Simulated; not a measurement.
# MoCSeS (slab): what the fields show

Input

```
crystal:
  lattice:
    - [3.2171787706, 0.0, 0.0]
    - [-1.6085893853, 2.7861585439, 0.0]
    - [0.0, 0.0, 20.2429365004]
  atoms:
    - { symbol: Se, position: [0.3333333333, 0.6666666667, 0.1975997899] }
    - { symbol: Mo, position: [0.0, 0.0, 0.2820442831] }
    - { symbol: S, position: [0.3333333333, 0.6666666667, 0.3578006827] }
    - { symbol: C, position: [0.6666666667, 0.6666666667, 0.499578532], spin: 2.0 }
basis:
  ecutwfc: 420
kpoints:
  mp_grid: { grid: [9, 9, 1] }
hamiltonian:
  xc: pbe
  dispersion: d3bj
scf:
  occupations: { method: gaussian, width: 0.05 }
output:
  forces: true
  eigenvalues: true
  populations: true
  write_density: true
  write_potential: true
  elf: true
  volumetric_format: npy
magnetization:
  spin_polarized: true
efield:
  axis: 3
  dipole_correction: true
  ramp_width: 0.04
```

Launched as:

```sh
dft run input.yaml --threads 1 --pin off --max-ram 3072MiB --backend cpu --events-out ev --progress --plain --runs-dir out
```

Spin-polarised.

Theory: DFT PBE+D3(BJ), scalar-relativistic, plane waves, PAW.

In a PAW calculation such maps are meaningful between the atoms, not at the nuclei.

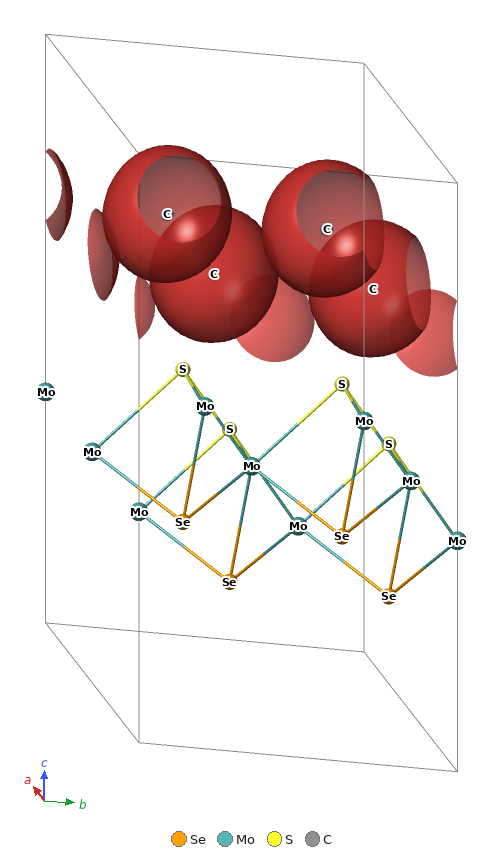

Figure 1. Isosurface of the magnetisation density (up minus down) at +0.04 e/Å³ (red), seen at an oblique angle. Sticks mark near contacts.

Where is the spin, and how is it ordered?

The spin density sits on C: +1.7 μB in one cell of 4 atoms: a single local moment. The cell of the calculation (4 atoms) carries 2.0 μB of net spin moment.

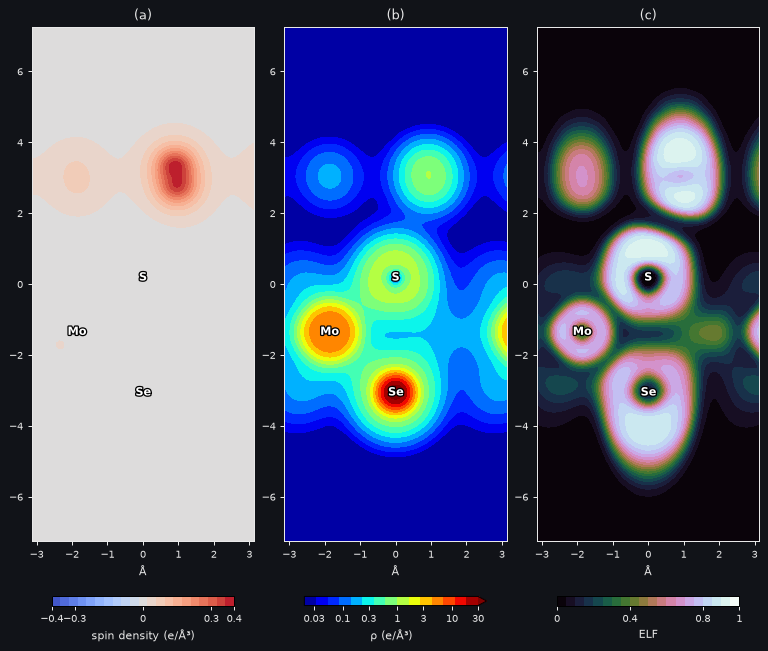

Figure 2. (a) spin density; (b) valence electron density; (c) ELF on the (110) plane of the calculation cell, a cut from vacuum to vacuum.

What do the fields say about this system?

Atoms in the plane: Se, Mo and S. Atoms just off the plane (C, 0.5 Å away) can leave unmarked features too. Mo–S (2.41 Å): ρ at the midpoint is about 0.6 e/Å³; the ELF peaks at about 0.85 in the valence shell of S, 0.8 Å from its nucleus, and is about 0.45 at the midpoint. Mo–Se (2.52 Å): ρ is about 0.54 e/Å³ halfway; the ELF is about 0.50 at the midpoint. The density dies away to nearly zero in the vacuum. The features right at Mo lie inside the PAW spheres, where the map follows smoothed inner orbitals and isn't to be read closely.

Does the calculation give a band gap?

It is gapless in this calculation (a metal or semimetal).

Cost: the PBE+D3(BJ) single point behind this (4 atoms in its input) needed 64 s on one thread of Arm Neoverse V1, with a peak memory of 0.61 GiB. The host was shared, and the program was a development build.
